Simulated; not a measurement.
## Geometry relaxation of C3H9Ga

- system: C3H9Ga
- method: RKS PBE0-D4/def2-SVP

The geometry: GFN2-xTB start. Figures and captions count atoms from 1; the log counts them from 0 in places.

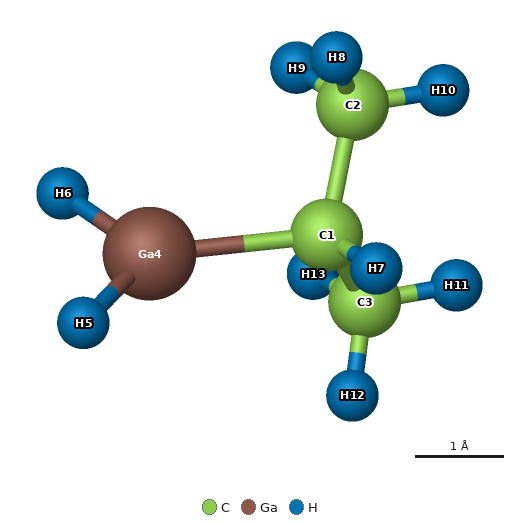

Figure 1. The starting structure (ball-and-stick view, seen at a tilt; atoms are numbered from 1 in the order of the input). Sticks mark near contacts.

## The input
```yaml
crystal:
  periodic: [false, false, false]
  atoms:
    - {symbol: C, position_ang: [0.300060, -0.418690, -0.035920]}
    - {symbol: C, position_ang: [-0.675950, -0.419890, -1.219200]}
    - {symbol: C, position_ang: [-0.477690, -0.568590, 1.278320]}
    - {symbol: Ga, position_ang: [1.306570, 1.375960, -0.047160]}
    - {symbol: H, position_ang: [2.880590, 1.621140, 0.015380]}
    - {symbol: H, position_ang: [0.472780, 2.730210, -0.130710]}
    - {symbol: H, position_ang: [0.985910, -1.271820, -0.136380]}
    - {symbol: H, position_ang: [-0.133640, -0.442120, -2.167560]}
    - {symbol: H, position_ang: [-1.291560, 0.484380, -1.197980]}
    - {symbol: H, position_ang: [-1.341830, -1.283570, -1.179900]}
    - {symbol: H, position_ang: [-1.103020, -1.463150, 1.261090]}
    - {symbol: H, position_ang: [0.205630, -0.640380, 2.127480]}
    - {symbol: H, position_ang: [-1.127850, 0.296530, 1.432530]}
basis:
  gaussian: {orbitals: def2-SVP}
hamiltonian: {xc: pbe0, dispersion: d4}
scf: {lower_state_search: "off"}
output: {orbitals: {seedname: orbitals}}
relax: {f_tol: 0.02, max_steps: 100}
```

Command:
```bash
dft run in.yaml --threads 2 --pin off --events-out ev --progress --plain --max-ram 4352MiB
```

## Output
```
Functional definition: PBE0
  name "PBE0"
  cite "Adamo & Barone, J. Chem. Phys. 110, 6158 (1999) doi:10.1063/1.478522"
  cite "Perdew, Burke & Ernzerhof, Phys. Rev. Lett. 77, 3865 (1996) doi:10.1103/PhysRevLett.77.3865"
  parent pbe
  parameter a = 0.25
  parameter kappa = 0.804
  parameter beta = 0.06672455060314922
  exchange = (1 - a)*pbe_x(kappa = kappa, mu = beta*pi^2/3) + a*exact_x
  correlation = pbe_c(beta = beta)
these checks for a lower state are left out or cut short: stability, starts, cluster_reference, orbital_swaps, neighbouring_geometries, increment
1330 factors; integrals over basis functions are off by at most 3.3e-4 eV
mean field evaluation 1: about -55607.3413 eV, gradient 5.7e1 eV
mean field evaluation 2: about -55600.1152 eV, gradient 7.8e1 eV
mean field evaluation 4: about -55615.2112 eV, gradient 3.5e0 eV
mean field evaluation 8: about -55615.2531 eV, gradient 8.9e-2 eV
mean field evaluation 16: about -55615.2531 eV, gradient 3.5e-6 eV
mean field -55615.25307626 eV, -2043.8228531799 hartree, gradient 3.5e-6 eV, S^2 0.000000; 0 other end points of the search recorded, 0 dependent functions left out
the calculation of the forces begins
reference -55615.25310700 eV, -2043.8228543096 hartree; 29, 29 occupied and 90, 90 virtual orbitals, 1330 factors
relax step   1: F+E_penalty+E_count = -55615.46771769 eV  Δ(F+E_penalty+E_count) = +0.000e0 eV  max|allowed force component| = 6.536e-1 eV/Å  Δτ_max = 0.0000 Å  (15 SCF iters, accepted)
these checks for a lower state are left out or cut short: stability, starts, cluster_reference, orbital_swaps, neighbouring_geometries, increment
1330 factors; integrals over basis functions are off by at most 3.6e-4 eV
mean field -55615.33093004 eV, -2043.8257142536 hartree, gradient 1.2e-6 eV, S^2 0.000000; 0 other end points of the search recorded, 0 dependent functions left out
the calculation of the forces begins
reference -55615.33096061 eV, -2043.8257153770 hartree; 29, 29 occupied and 90, 90 virtual orbitals, 1330 factors
relax step   2: F+E_penalty+E_count = -55615.54697017 eV  Δ(F+E_penalty+E_count) = -7.925e-2 eV  max|allowed force component| = 3.475e-1 eV/Å  Δτ_max = 0.1646 Å  (18 SCF iters, accepted)
these checks for a lower state are left out or cut short: stability, starts, cluster_reference, orbital_swaps, neighbouring_geometries, increment
1330 factors; integrals over basis functions are off by at most 3.7e-4 eV
mean field evaluation 32: about -55615.3429 eV, gradient 1.4e-6 eV
mean field -55615.34288893 eV, -2043.8261537346 hartree, gradient 1.4e-6 eV, S^2 0.000000; 0 other end points of the search recorded, 0 dependent functions left out
the calculation of the forces begins
reference -55615.34291947 eV, -2043.8261548573 hartree; 29, 29 occupied and 90, 90 virtual orbitals, 1330 factors
relax step   3: F+E_penalty+E_count = -55615.55921607 eV  Δ(F+E_penalty+E_count) = -1.225e-2 eV  max|allowed force component| = 1.090e-1 eV/Å  Δτ_max = 0.0401 Å  (19 SCF iters, accepted)
these checks for a lower state are left out or cut short: stability, starts, cluster_reference, orbital_swaps, neighbouring_geometries, increment
1330 factors; integrals over basis functions are off by at most 3.7e-4 eV
mean field -55615.34482541 eV, -2043.8262248991 hartree, gradient 1.7e-6 eV, S^2 0.000000; 0 other end points of the search recorded, 0 dependent functions left out
the calculation of the forces begins
reference -55615.34485600 eV, -2043.8262260234 hartree; 29, 29 occupied and 90, 90 virtual orbitals, 1330 factors
relax step   4: F+E_penalty+E_count = -55615.56053813 eV  Δ(F+E_penalty+E_count) = -1.322e-3 eV  max|allowed force component| = 6.554e-2 eV/Å  Δτ_max = 0.0625 Å  (18 SCF iters, accepted)
these checks for a lower state are left out or cut short: stability, starts, cluster_reference, orbital_swaps, neighbouring_geometries, increment
1330 factors; integrals over basis functions are off by at most 3.7e-4 eV
mean field -55615.33695496 eV, -2043.8259356654 hartree, gradient 1.5e-6 eV, S^2 0.000000; 0 other end points of the search recorded, 0 dependent functions left out
the calculation of the forces begins
reference -55615.33698549 eV, -2043.8259367873 hartree; 29, 29 occupied and 90, 90 virtual orbitals, 1330 factors
relax step   5: F+E_penalty+E_count = -55615.55323274 eV  Δ(F+E_penalty+E_count) = +7.305e-3 eV  max|allowed force component| = 2.943e-1 eV/Å  Δτ_max = 0.0630 Å  (18 SCF iters, rejected (line search))
these checks for a lower state are left out or cut short: stability, starts, cluster_reference, orbital_swaps, neighbouring_geometries, increment
1330 factors; integrals over basis functions are off by at most 3.7e-4 eV
mean field -55615.34634552 eV, -2043.8262807622 hartree, gradient 1.4e-6 eV, S^2 0.000000; 0 other end points of the search recorded, 0 dependent functions left out
the calculation of the forces begins
reference -55615.34637610 eV, -2043.8262818860 hartree; 29, 29 occupied and 90, 90 virtual orbitals, 1330 factors
relax step   6: F+E_penalty+E_count = -55615.56227797 eV  Δ(F+E_penalty+E_count) = -1.740e-3 eV  max|allowed force component| = 1.643e-2 eV/Å  Δτ_max = 0.0276 Å  (19 SCF iters, accepted)
```

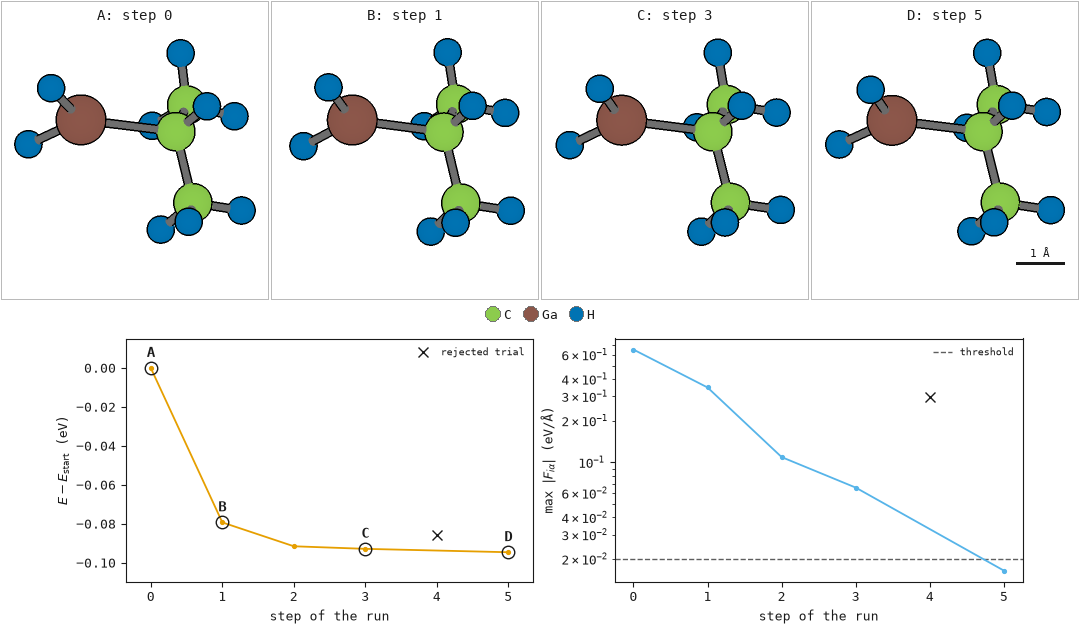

Figure 2. Frames of the relaxation (ball-and-stick view, seen at a tilt) above the curves, on which the letters mark them (the first geometry is step 0 here and step 1 in the log).

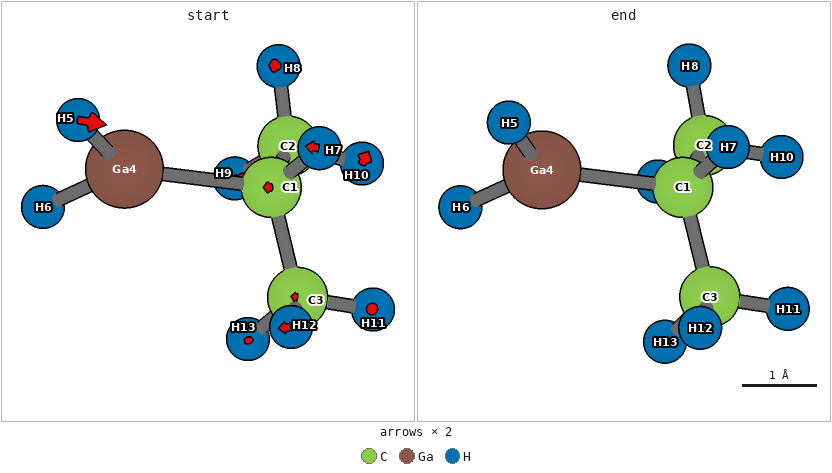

Figure 3. Before (left) and after (right) the relaxation, at one scale (ball-and-stick view, seen at a tilt). The red arrows give the displacements, magnified 2 times. The largest move after the best rigid fit is that of H5, 0.21 Å. By element the largest moves are H 0.21 Å, C 0.07 Å, Ga 0.02 Å. Distances before and after: C1–Ga4 2.058 → 1.990 Å, Ga4–H5 1.594 → 1.577 Å, C2–H10 1.091 → 1.105 Å, C2–H8 1.093 → 1.102 Å. Among the angles that change: H5–Ga4–H6 112.8° → 119.1°, C1–Ga4–H5 128.1° → 122.8°, Ga4–C1–H7 111.8° → 107.6°. After 5 geometry steps the energy has fallen by 0.095 eV. Largest force component: 0.65 eV/Å at the start, 0.016 eV/Å at the end. The line search rejected the trial step at point 4 (counted from 0) and went back. (Atoms are counted from 1 in the order of the input.)

```
Total energy: -55615.56230855 eV, -2043.8342172573 hartree
Atom 0 at     0.285053    -0.353959    -0.054444 Å, force     0.001197    -0.003534    -0.001229 eV/Å
Atom 1 at    -0.681910    -0.412806    -1.234796 Å, force     0.001222    -0.007971    -0.006723 eV/Å
Atom 2 at    -0.453210    -0.522161     1.274590 Å, force     0.007444    -0.004899     0.007268 eV/Å
Atom 3 at     1.298682     1.358126    -0.036842 Å, force    -0.016432     0.006828     0.000126 eV/Å
Atom 4 at     2.870244     1.418236     0.082245 Å, force    -0.001624    -0.000583     0.002015 eV/Å
Atom 5 at     0.480582     2.708879    -0.116744 Å, force     0.011380    -0.011025    -0.000630 eV/Å
Atom 6 at     1.017484    -1.174216    -0.152496 Å, force     0.001951     0.006772    -0.000212 eV/Å
Atom 7 at    -0.166441    -0.360245    -2.207854 Å, force    -0.002880     0.004015     0.001091 eV/Å
Atom 8 at    -1.412375     0.413392    -1.204842 Å, force     0.002801     0.003487    -0.000969 eV/Å
Atom 9 at    -1.261627    -1.353937    -1.228288 Å, force    -0.002190     0.000422    -0.003682 eV/Å
Atom 10 at    -1.030373    -1.464764     1.290815 Å, force     0.000341     0.000453     0.003789 eV/Å
Atom 11 at     0.229445    -0.550344     2.140228 Å, force    -0.003654     0.002959    -0.002556 eV/Å
Atom 12 at    -1.175553     0.293811     1.448416 Å, force     0.000446     0.003077     0.001712 eV/Å
Dipole moment:    -0.066284    -0.155475    -0.003415 e Å
Checks for a lower state left out: stability, starts, cluster_reference, orbital_swaps, neighbouring_geometries, increment
```

## Trajectory as extended XYZ (Å, eV, eV/Å), 6 frames, from step=1 to step=6
```
13
Properties=species:S:1:pos:R:3:forces:R:3 step=1 energy=-55615.46772
C     0.3001   -0.4187   -0.0359   -0.1883   0.6086   0.0084
C    -0.6760   -0.4199   -1.2192    0.6536   0.2687   0.3727
C    -0.4777   -0.5686    1.2783    0.6339   0.3554  -0.4478
Ga    1.3066    1.3760   -0.0472   -0.0641  -0.4026   0.0214
H     2.8806    1.6211    0.0154   -0.1637  -0.2324   0.0017
H     0.4728    2.7302   -0.1307   -0.0985  -0.2179   0.0117
H     0.9859   -1.2718   -0.1364    0.2184   0.0323  -0.0185
H    -0.1336   -0.4421   -2.1676    0.0021  -0.0212  -0.3645
H    -1.2916    0.4844   -1.1980   -0.2771   0.1743  -0.1054
H    -1.3418   -1.2836   -1.1799   -0.2605  -0.3528  -0.0400
H    -1.1030   -1.4631    1.2611   -0.2423  -0.3407   0.0334
H     0.2056   -0.6404    2.1275    0.0696  -0.0583   0.3627
H    -1.1279    0.2965    1.4325   -0.2830   0.1867   0.1642
13
Properties=species:S:1:pos:R:3:forces:R:3 step=2 energy=-55615.54697
C     0.2838   -0.3734   -0.0411    0.1944   0.2282  -0.0287
C    -0.6710   -0.4002   -1.2414    0.1139   0.0429   0.3292
C    -0.4591   -0.5293    1.2918    0.0871   0.0556  -0.3475
Ga    1.3112    1.3480   -0.0376   -0.1491  -0.0950  -0.0216
H     2.8933    1.4577    0.0303   -0.1783   0.0006   0.0025
H     0.3943    2.6410   -0.1143    0.1425   0.0227   0.0183
H     1.0235   -1.1866   -0.1408   -0.0919  -0.0782   0.0050
H    -0.1348   -0.3783   -2.2019    0.0076  -0.0070  -0.0571
H    -1.3613    0.4611   -1.2238    0.0001  -0.0290  -0.0213
H    -1.2903   -1.3128   -1.2274   -0.0489  -0.0585  -0.0505
H    -1.0558   -1.4553    1.2916   -0.0781  -0.0921   0.0661
H     0.2245   -0.5770    2.1517    0.0411  -0.0139   0.0728
H    -1.1583    0.3051    1.4628   -0.0404   0.0236   0.0329
13
Properties=species:S:1:pos:R:3:forces:R:3 step=3 energy=-55615.55922
C     0.2933   -0.3706   -0.0438   -0.0138   0.0700  -0.0250
C    -0.6678   -0.4042   -1.2347    0.0347  -0.0092   0.1062
C    -0.4557   -0.5275    1.2828    0.0330   0.0094  -0.1090
Ga    1.2967    1.3509   -0.0399   -0.0571  -0.0223  -0.0010
H     2.8691    1.4523    0.0343   -0.0180   0.0046   0.0031
H     0.4219    2.6692   -0.1071    0.0570  -0.0082   0.0082
H     1.0200   -1.1962   -0.1421   -0.0281   0.0068   0.0051
H    -0.1392   -0.3786   -2.2015   -0.0123  -0.0015  -0.0119
H    -1.3658    0.4512   -1.2165    0.0109  -0.0307  -0.0072
H    -1.2833   -1.3224   -1.2234    0.0040   0.0018  -0.0220
H    -1.0586   -1.4536    1.2866   -0.0067  -0.0075   0.0246
H     0.2245   -0.5792    2.1481   -0.0012  -0.0021   0.0187
H    -1.1550    0.3085    1.4570   -0.0023  -0.0110   0.0101
13
Properties=species:S:1:pos:R:3:forces:R:3 step=4 energy=-55615.56054
C     0.2867   -0.3496   -0.0511   -0.0636   0.0108  -0.0185
C    -0.6799   -0.4136   -1.2352    0.0359   0.0142   0.0396
C    -0.4565   -0.5232    1.2763    0.0172   0.0148  -0.0346
Ga    1.3059    1.3618   -0.0377    0.0059  -0.0566   0.0130
H     2.8822    1.4335    0.0625   -0.0619  -0.0163  -0.0043
H     0.4760    2.7001   -0.1026   -0.0116   0.0655  -0.0050
H     1.0194   -1.1675   -0.1499    0.0218  -0.0448   0.0048
H    -0.1609   -0.3748   -2.2072   -0.0169   0.0074   0.0076
H    -1.4105    0.4126   -1.2161    0.0276   0.0361   0.0042
H    -1.2670   -1.3492   -1.2180    0.0170  -0.0354  -0.0097
H    -1.0442   -1.4594    1.2789    0.0230  -0.0167   0.0145
H     0.2242   -0.5651    2.1429   -0.0127  -0.0017  -0.0053
H    -1.1753    0.2944    1.4572    0.0184   0.0226  -0.0062
13
Properties=species:S:1:pos:R:3:forces:R:3 step=5 energy=-55615.55323 accepted=F
C     0.2779   -0.3618   -0.0544    0.2943   0.1410   0.0559
C    -0.6743   -0.4081   -1.2363   -0.2333  -0.1183  -0.0480
C    -0.4463   -0.5220    1.2767   -0.1908  -0.0814   0.0407
Ga    1.2715    1.3624   -0.0323    0.1254  -0.0352  -0.0564
H     2.8435    1.3878    0.0822    0.0407   0.0454   0.0246
H     0.4916    2.7367   -0.1304   -0.0159  -0.0885   0.0193
H     1.0052   -1.1890   -0.1483    0.0401   0.1145  -0.0232
H    -0.1609   -0.3453   -2.2094    0.0344   0.0045   0.0145
H    -1.4079    0.4149   -1.1986   -0.0205  -0.0084  -0.0172
H    -1.2472   -1.3538   -1.2362   -0.0516   0.0174  -0.0542
H    -1.0148   -1.4699    1.2990   -0.0350   0.0024   0.0424
H     0.2363   -0.5412    2.1423    0.0275   0.0110  -0.0216
H    -1.1748    0.2894    1.4457   -0.0153  -0.0045   0.0231
13
Properties=species:S:1:pos:R:3:forces:R:3 step=6 energy=-55615.56228
C     0.2851   -0.3540   -0.0544    0.0012  -0.0035  -0.0012
C    -0.6819   -0.4128   -1.2348    0.0012  -0.0080  -0.0067
C    -0.4532   -0.5222    1.2746    0.0074  -0.0049   0.0073
Ga    1.2987    1.3581   -0.0368   -0.0164   0.0068   0.0001
H     2.8702    1.4182    0.0822   -0.0016  -0.0006   0.0020
H     0.4806    2.7089   -0.1167    0.0114  -0.0110  -0.0006
H     1.0175   -1.1742   -0.1525    0.0020   0.0068  -0.0002
H    -0.1664   -0.3602   -2.2079   -0.0029   0.0040   0.0011
H    -1.4124    0.4134   -1.2048    0.0028   0.0035  -0.0010
H    -1.2616   -1.3539   -1.2283   -0.0022   0.0004  -0.0037
H    -1.0304   -1.4648    1.2908    0.0003   0.0005   0.0038
H     0.2294   -0.5503    2.1402   -0.0037   0.0030  -0.0026
H    -1.1756    0.2938    1.4484    0.0004   0.0031   0.0017
```

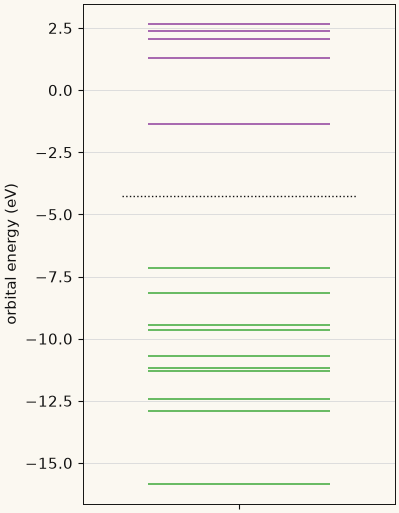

Figure 4. Orbital energies near the frontier; the dotted line parts filled from empty levels, and levels within 0.02 eV of each other stand side by side. Highest filled −7.15 eV, lowest empty −1.38 eV, 5.77 eV apart.

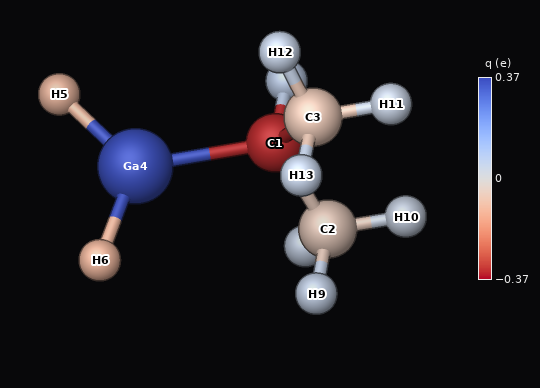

Figure 5. Mulliken charges, as the colour of each atom (ball-and-stick view, seen at a tilt; atoms are numbered from 1 in the order of the input). By element: C −0.34 to −0.05, Ga +0.35 and H −0.11 to +0.06 e.

## Summary

| quantity | value |
| --- | --- |
| outcome | converged |
| total energy | −55615.5623 eV |
| mean-field energy | −55615.3464 eV |
| dispersion energy | −0.2159 eV |
| HOMO | −7.15 eV |
| LUMO | −1.38 eV |
| largest force (length of the vector) at the end | 0.018 eV/Å |
| dipole moment | 0.81 D |
| hardware | 2 threads of Intel Xeon, 15 GiB of memory available, shared host |
| wall time | 16 s (CPU time 29 s) |
| peak memory | 0.27 GiB |
